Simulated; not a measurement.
## Debugging a many-body input for Mg2Si (Fm-3m)

What is wrong with this input for Mg2Si (Fm-3m)?

Main program and level: unnamed code; G0W0 on PBE, plane waves, PAW; PAW set soft_1.

**1. Starting point**

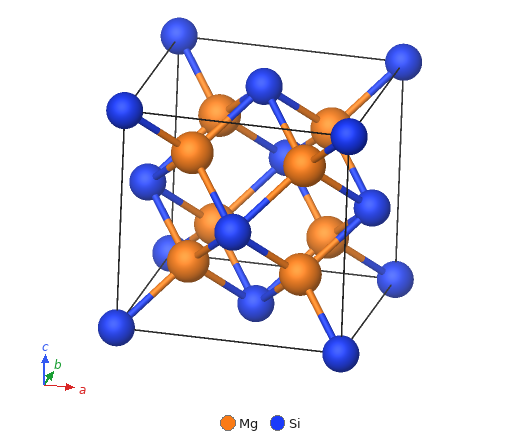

The cell as given, slightly off an axis (magnesium orange, silicon blue). This picture shows the conventional cell, with its axes. Some periodic images of atoms are drawn too.

The cell and positions come from the Crystallography Open Database and are kept as given unless a step says otherwise.

**2. First try**

File input.yaml:

```yaml
crystal:
  lattice:
    - [0.0, 3.175, 3.175]
    - [3.175, 0.0, 3.175]
    - [3.175, 3.175, 0.0]
  atoms:
    - { symbol: Mg, position: [0.25, 0.25, 0.25] }
    - { symbol: Mg, position: [0.75, 0.75, 0.75] }
    - { symbol: Si, position: [0.0, 0.0, 0.0] }
kpoints:
  mp_grid: { grid: [4, 4, 4] }
hamiltonian:
  xc: pbe
  pseudopotentials: { kind: paw, paw: { folder: soft_1 } }
scf:
  occupations: { method: fixed }
gw:
  n_empty_bands: 4
  ecut_chi: 40
  qp_bands: [v2, c2]
  qp_kpoints: band_edges
  screening: { model: contour_deformation }
```

On the command line:

```console
> dft run input.yaml --threads 3 --pin off --max-ram 92160MiB --backend cuda --events-out ev --progress --plain --runs-dir out --devices 1 --max-vram 13GiB
```

Numbers of over 12 decimals in the logs are rounded to 6 here.

Log:

```text
GPUs: using 1 of 1 available (devices: 1).
Engine: dft, x86_64-unknown-linux-gnu
Pseudopotentials: kind: paw
Pseudopotential: Mg, paw, valence charge 10, recommended cutoff 420 eV (normal), soft_1/Mg.paw
Pseudopotential: Si, paw, valence charge 4, recommended cutoff 420 eV (normal), soft_1/Si.paw
Functional definition: PBE
  parameter kappa = 0.804
  parameter beta = 0.066725
  exchange = pbe_x(kappa = kappa, mu = beta*pi^2/3)
  correlation = pbe_c(beta = beta)
device memory: the entry about to start is reckoned to put 0.9 GiB on a device that reports 47.6 GiB free (of which the cap on the GPU budget leaves the run 13.0 GiB)
GPU FFT provider: cuFFT
GPU libraries: cuBLAS 13.8.2, cuFFT 12.4.0, cuSOLVER 12.3.4
Crystal: 3 atoms, lattice volume = 64.012 Å³
Basis set: ecut = 420 eV, 1243 PW (Γ)
Bands: 16, of which v1, the nominal top of the filled ones, is band 12 counted from 1 (11 counted from 0)
Symmetry: 48 space group operations
Space group: Fm-3m (ITA 225), of the structure as read, at distance tolerance 4.0e-5 Å
k-points: 8 of 64
Non-local potential: Mg, projectors of the file, l = 0: 3, l = 1: 2, l = 2: 1
Non-local potential: Si, projectors of the file, l = 0: 2, l = 1: 2, l = 2: 1
PAW form: soft (Blöchl's): semilocal exchange-correlation on the pseudo side does not see the compensation charge
PAW one-centre angular grid: Mg, 110 points (default); XC on 64 Gauss nodes
PAW one-centre angular grid: Si, 110 points (default); XC on 64 Gauss nodes
Initial density: superposition of atomic densities (chi_scale 0.1, normalization cell, long waves kept (reshape's long-wave potential 0.00 eV rms))
Initial wavefunctions: pseudopotential atomic-orbital guess
GPU buffer pool allocated for 32768 grid points (all kernels)
GPU transforms: local potential and band sums: pruned to the plane-wave sphere, on 30×30×30
Functional: x = pbe(κ = 0.804, μ = 0.219515), c = pbe(β = 0.066725)
SCF iter   1: F=—  HF=-4484.056944 eV  |F-HF|=—  |Δ(HF+E_count)|=         —  Δρ=3.04e-2  dr2=1.28e0  ethr=3.10e-3  ⟨swp⟩=4.8  Hψ=598  notcnv=0  defer=9
preconditioner: auto → none  [insulator: Δε(μ)=0.754 eV  Ē_g=7.249 eV  n_scr=14 (ndim 8)  ℏωp=13.1 eV  f_vac=0.000  ε∞_Penn≈4.3]
SCF iter   2: F=—  HF=-4483.724623 eV  |F-HF|=—  |Δ(HF+E_count)|=   3.32e-1  Δρ=1.12e-2  dr2=6.98e-2  ethr=3.10e-3  ⟨swp⟩=3.0  Hψ=262  notcnv=0  defer=9
SCF iter   3: F=—  HF=-4483.729608 eV  |F-HF|=—  |Δ(HF+E_count)|=   4.99e-3  Δρ=4.97e-3  dr2=1.47e-2  ethr=2.91e-4  ⟨swp⟩=2.0  Hψ=149  notcnv=0  defer=11
SCF iter   4: F=—  HF=-4483.732590 eV  |F-HF|=—  |Δ(HF+E_count)|=   2.98e-3  Δρ=2.12e-4  dr2=2.41e-5  ethr=6.12e-5  ⟨swp⟩=2.0  Hψ=177  notcnv=0  defer=11
SCF iter   5: F=—  HF=-4483.732609 eV  |F-HF|=—  |Δ(HF+E_count)|=   1.88e-5  Δρ=5.99e-5  dr2=1.03e-6  ethr=1.01e-7  ⟨swp⟩=2.8  Hψ=221  notcnv=0  defer=7
SCF iter   6: F=-4483.732610 eV  HF=-4483.732610 eV  |F-HF|=3.00e-8  |Δ(HF+E_count)|=   1.61e-6  Δρ=5.39e-6  dr2=4.19e-8  ethr=4.17e-10  ⟨swp⟩=5.9  Hψ=553  notcnv=0
SCF 1 converged in 6 iterations: F = -4483.732610 eV  dr2 = 4.19e-8
[...]
device memory: the entry about to start is reckoned to put 1.3 GiB on a device that reports 47.6 GiB free (of which the cap on the GPU budget leaves the run 13.0 GiB)
NSCF: frozen V_eff on 8 k-points
[...]
device memory: the entry about to start is reckoned to put 0.9 GiB on a device that reports 47.6 GiB free (of which the cap on the GPU budget leaves the run 13.0 GiB)
NSCF: frozen V_eff on 8 k-points
G₀W₀ screening: q 1/8
[... further progress lines ...]
device memory: the entry about to start is reckoned to put 0.3 GiB on a device that reports 47.5 GiB free (of which the cap on the GPU budget leaves the run 13.0 GiB)
NSCF: frozen V_eff on 1 k-points
device memory: the entry about to start is reckoned to put 0.3 GiB on a device that reports 47.5 GiB free (of which the cap on the GPU budget leaves the run 13.0 GiB)
NSCF: frozen V_eff on 1 k-points
device memory: the entry about to start is reckoned to put 0.3 GiB on a device that reports 47.5 GiB free (of which the cap on the GPU budget leaves the run 13.0 GiB)
NSCF: frozen V_eff on 1 k-points
SCF converged after 6 iterations
Free energy (F): -4483.732610 eV
Harris-Foulkes:  -4483.732610 eV  (|F-HF|=3.00e-8)
Internal energy: -4483.732610 eV  (E = F + TS)
E sigma→0 (E₀):  -4483.732610 eV
Fermi energy:    5.902949 eV
--- Per-component energies (eV) ---
  E_band       = -704.778922
  E_kinetic    = 179.958247
  E_local      = -3583.470323  (includes V_loc(G=0)·N_el)
  E_nonlocal   = 412.903278
  E_hartree    = 1245.311179
  E_xc         = -109.015791
  E_vxc        = -115.592259  (∫ρ·V_xc dr)
  E_paw        = -1113.956554  (= ΣΔE_a)
  E_vpaw       = -89.197771  (= ΣTr[D̂ρ^β])
  E_aug_tail   = -0.000258  (compensation charges beyond the density's cutoff)
  E_ewald      = -1515.462388
  E_smearing   = -0.000000  (= −TS)
  E_closure    = 0.000000  (closes the sum)
  Σ components = -4483.732610   (vs F -4483.732610, Δ=0.00e0)
--- Band table (eV; the first three rows and the last of 8) ---
  k-point 0: bands = [... 8 lower, -3.2172, 5.9029, 5.9029, 5.9029, 7.7768, 8.4412, 8.4412, 8.4412]
  k-point 1: bands = [... 8 lower, -2.6729, 3.1041, 5.4687, 5.4687, 7.5435, 8.8918, 8.8918, 10.7283]
  k-point 2: bands = [... 8 lower, -1.7749, 1.1233, 5.1979, 5.1979, 7.1446, 8.4238, 8.4238, 10.8767]
  k-point 7: bands = [... 8 lower, -1.1608, 2.2850, 2.2850, 3.2297, 8.5549, 9.4445, 9.4445, 9.7782]
--- G₀W₀: contour deformation, 8 samples at zero and on the imaginary axis and 1 off it, 64 q-points, 4 empty bands' worth ---
  eigenvalues of the whole cell's RPA ε∞ on this k-mesh (on a slab, of 1 + 4πα/V) = 28.0853, 28.0853, 28.0853; static W/v taken at q = 0 is 0.035606
  gw.qp_kpoints: band_edges: 6 of 8 stored k-points solved, in 1 pass; an edge of the gap read off the rows below is read off those points alone
    valence top: of the k-points left out ik 5 came nearest to being solved in a further pass, in band 12 (counted from 1, as in the quasiparticle table): it holds the edge there only if its correction is more favourable than any solved in that band by at least 0.810 eV; those differ by 0.410 eV
    conduction bottom: of the k-points left out ik 5 came nearest to being solved in a further pass, in band 13 (counted from 1, as in the quasiparticle table): it holds the edge there only if its correction is more favourable than any solved in that band by at least 1.603 eV; those differ by 0.605 eV
  `?` marks the rows in doubt; gw_qp.tsv's column doubts and the gw_qp event give each row's grounds
    ik  band        ε_KS         Σx   Σc(E_QP)       V_xc       Z   E_QP_lin       E_QP  E_QP is
     0    11      5.9029   -12.5918     2.1886   -11.3255  0.7714     6.8140     6.8253  root
     0    12      5.9029   -12.5918     2.1886   -11.3255  0.7714     6.8140     6.8253  root
     0    13      7.7768    -6.9792    -2.4469   -11.1579  0.7961     9.5718     9.5086  root
     0    14      8.4412    -5.8124    -2.3927    -9.8250  0.7793    10.1062    10.0611  root
     1    11      5.4687   -12.6045     2.2314   -11.1918  0.7645     6.2792     6.2875  root
     1    12      5.4687   -12.6045     2.2314   -11.1918  0.7645     6.2792     6.2875  root
     1    13      7.5435    -6.5995    -2.3680   -10.6018  0.7872     9.2205     9.1779  root
     1    14      8.8918    -5.3999    -2.5315    -9.5774  0.7835    10.5997    10.5379  root
     2    11      5.1979   -12.7990     2.3449   -11.2044  0.7586     5.9399     5.9481  root
     2    12      5.1979   -12.7990     2.3449   -11.2044  0.7586     5.9399     5.9481  root
     2    13      7.1446    -6.8594    -2.3548   -10.7725  0.7868     8.7444     8.7030  root
     2    14      8.4238    -4.9798    -2.5012    -9.0215  0.7866    10.0085     9.9644  root
     3    11      4.6408   -12.5696     2.4408   -10.7811  0.7471     5.2848     5.2931  root
     3    12      4.6408   -12.5696     2.4408   -10.7811  0.7471     5.2848     5.2931  root
[...]
3    14      7.6589    -4.6115    -2.3784    -8.4343  0.7904     9.1331     9.1034  root ?
[...]
4    14      9.0369    -5.5783    -2.5221    -9.8159  0.7848    10.8061    10.7525  root
     6    11      3.9486   -12.8670     2.7136   -10.6662  0.7322     4.4569     4.4614  root
     6    12      3.9486   -12.8670     2.7136   -10.6662  0.7322     4.4569     4.4614  root
     6    13      6.0763    -4.7740    -2.1986    -8.0995  0.7916     7.2179     7.2032  root
     6    14      6.2799    -6.2914    -2.1429    -9.8326  0.7840     7.7035     7.6784  root
```

Run time: 8.1 s. Hardware: 1 × NVIDIA H100 80GB HBM3 (shared by 6 runs) with 3 threads of AMD EPYC 7R13 (Zen 3), shared host; peak memory 0.96 GiB.

Reading the cycles: dr2 is the Hartree energy of the density residual (eV), the measure of convergence; HF is the Harris–Foulkes estimate of the energy, which meets the free energy F at convergence.

**Diagnosis.**

The run ended normally, though the input holds a fault or crude settings.

The fault: four empty bands in G0W0. The sums over empty states are cut off almost at the gap, so screening and correlation are far from complete.

It printed a gap of 0.38 eV, which is an artefact of the settings.

**3. A better input**

G0W0 replaces the xc potential by the self-energy, built once from these orbitals. Only a window of levels is corrected, while the sums run over the empty bands that the input names. This step takes PAW set soft_1 files.

input.yaml: that of step 2 with these lines changed.

```diff
@@ -17,4 +17,4 @@
 gw:
-  n_empty_bands: 4
-  ecut_chi: 40
+  n_empty_bands: 191
+  ecut_chi: 120
   qp_bands: [v2, c2]
```

Log:

```text
GPUs: using 1 of 1 available (devices: 1).
[...]
GPU FFT provider: cuFFT
GPU libraries: cuBLAS 13.8.2, cuFFT 12.4.0, cuSOLVER 12.3.4
Crystal: 3 atoms, lattice volume = 64.012 Å³
Basis set: ecut = 420 eV, 1243 PW (Γ)
Bands: 16, of which v1, the nominal top of the filled ones, is band 12 counted from 1 (11 counted from 0)
[... 1 set-up line as in the run before ...]
[...]
k-points: 8 of 64
[...]
GPU buffer pool allocated for 32768 grid points (all kernels)
[...]
SCF iter   1: F=—  HF=-4484.056944 eV  |F-HF|=—  |Δ(HF+E_count)|=         —  Δρ=3.04e-2  dr2=1.28e0  ethr=3.10e-3  ⟨swp⟩=4.8  Hψ=598  notcnv=0  defer=9
[...]
SCF iter   6: F=-4483.732610 eV  HF=-4483.732610 eV  |F-HF|=3.00e-8  |Δ(HF+E_count)|=   1.61e-6  Δρ=5.39e-6  dr2=4.19e-8  ethr=4.17e-10  ⟨swp⟩=5.9  Hψ=553  notcnv=0
SCF 1 converged in 6 iterations: F = -4483.732610 eV  dr2 = 4.19e-8
[...]
0    11      5.9029   -12.5918     0.8042   -11.3255  0.7412     5.4390     5.4410  root
     0    12      5.9029   -12.5918     0.8042   -11.3255  0.7412     5.4390     5.4410  root
     0    13      7.7768    -6.9792    -4.1558   -11.1579  0.7499     7.7998     7.7997  root
     0    14      8.4412    -5.8124    -4.0147    -9.8250  0.7439     8.4391     8.4391  root
     1    11      5.4687   -12.6045     0.9466   -11.1918  0.7388     5.0000     5.0026  root
     1    12      5.4687   -12.6045     0.9466   -11.1918  0.7388     5.0000     5.0026  root
     1    13      7.5435    -6.5995    -3.9730   -10.6018  0.7503     7.5728     7.5728  root
     1    14      8.8918    -5.3999    -4.1973    -9.5774  0.7421     8.8720     8.8720  root
[...]
6    11      3.9486   -12.8670     1.6933   -10.6662  0.7209     3.4360     3.4411  root
     6    12      3.9486   -12.8670     1.6933   -10.6662  0.7209     3.4360     3.4411  root
     6    13      6.0763    -4.7740    -3.4572    -8.0995  0.7639     5.9448     5.9446  root
     6    14      6.2799    -6.2914    -3.5392    -9.8326  0.7577     6.2820     6.2820  root
[key lines of the parts left out:]
SCF converged after 6 iterations
Free energy (F): -4483.732610 eV
Fermi energy:    5.902949 eV
```

Elapsed: 19 s, on 1 × NVIDIA H100 80GB HBM3 (shared by 6 runs) with 3 threads; peak memory 1.1 GiB.

Numbers from this step:

```
bands summed                                 : 203
RPA ε∞ on this mesh (eigenvalues)            : 28.22, 28.22, 28.22
plane waves in the screening matrix          : 181
q-points in the mesh                         : 64
G0W0 gap on the mesh                         : 0.5037 eV
k of the valence top                         : 0, 0, 0
k of the conduction bottom                   : 0, -0.5, -0.5
starting gap on the mesh                     : 0.1733 eV
Z at the valence top                         : 0.7412
Z at the conduction bottom                   : 0.7639
least direct G0W0 gap on the computed points : 2.359 eV
```

The gap on the mesh goes from 0.17 eV to 0.50 eV, a correction of +0.33 eV. Between the two edge states, bare exchange in place of the xc potential would open the gap by 4.59 eV, and correlation takes back 4.26 eV.

**4. What came out**

* first try: converged after 8.1 s
* better run: G0W0 gap on the mesh 0.50 eV (4×4×4 mesh, 191 empty bands, screening to 120 eV, PAW set soft_1 files)

The second run differs in: empty bands and screening cutoff (eV). Bands and cutoff are finite, so the gap is not at the basis limit. The miss can reach some tenths of an eV and take either sign; the mesh is an error of its own. The 4×4×4 mesh is coarse for this cell (its supercell is 18 Å along the shortest edge). The RPA ε∞ on it, from the PBE start, is 28.22; such meshes misread the long-range screening, most where the gap is narrow. The RPA ε∞ on this mesh reaches over 25; with a narrow direct gap a coarse mesh can overstate it, and the correction is then too small.

[Paths, hosts, dates, memory and timing lines, banners, echoed tables and standing remarks are left out of the program output.]

[Logs are printed without paths, hosts, clocks, repeated set-up lines and the standing remarks that a program may print on its own settings, such as how far it seeks lower states.]

[Runs of the session that timed out or met a known fault of the program may be left out.]

[Cells called generated may have been cut or substituted from an entry of the Crystallography Open Database or the Materials Project.]

[Hosts, paths, dates, database ids (printed as entryN), source tags and the programs' standing remarks are cut or masked in the printed files.]
